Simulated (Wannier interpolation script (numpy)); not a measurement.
# Spin Hall conductivity of MoGe₂ by two programs

MoGe₂ (space group I4/mmm, No. 139), a = 3.320 Å and c = 8.186 Å. The same cell went through two programs with PBEsol and spin–orbit coupling: the unnamed code with PAW potentials and a cutoff of 420 eV, Quantum ESPRESSO with norm-conserving potentials and 925 eV. Both sets of Wannier functions (6 × 6 × 6 k-points) were summed by one script, so the plot compares the states and their Wannier functions, not the sum. σ^z_xy is the flow along x of spin along z, driven by a field along y. Values are in (ħ/e) S/cm and double in the other common unit, ħ/2e. Here x lies along a and z along c.

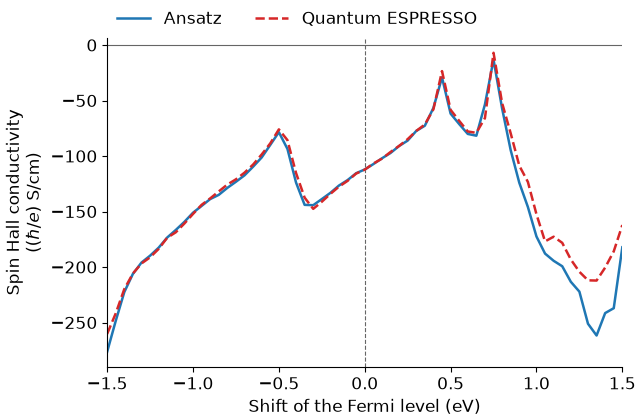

At the Fermi level the spin Hall conductivity σ^z_xy is −112 with the unnamed code and −112 (ħ/e) S/cm with Quantum ESPRESSO. Over the range shown the curves lie at most 51 (ħ/e) S/cm apart, at +1.45 eV, or 19 % of the largest value. What impurities add to the effect isn't part of this sum. The run says nothing on whether this crystal structure is the stable one.

Unless a measurement is named, the values are calculated.

Wall times in the study that this comes from, which may hold more runs than are used here (PBEsol, spin-orbit, Ge2Mo, 3 atoms), on shared hosts:

| program | run | k-mesh | cutoff | hardware | wall time |
| --- | --- | --- | --- | --- | --- |
| Wannier interpolation script | sums over meshes up to 72×72×72 | 6×6×6 | 420 eV | 4 threads of Arm Neoverse V2 | 2 min |
| Quantum ESPRESSO's pw.x | SCF | 9×9×9 | 925.2 eV | 4 MPI ranks of Arm Neoverse V2 | 2.7 min |
| Quantum ESPRESSO's pw.x | states at fixed density | 6×6×6 | 925.2 eV | 4 MPI ranks of Arm Neoverse V2 | 12 min |
| Wannier interpolation script | sums over meshes up to 72×72×72 | 6×6×6 | 925.2 eV | 4 threads of Arm Neoverse V2 | 48 s |

Each time is that of one step. Some steps read the files of earlier runs, which need not all be listed here.
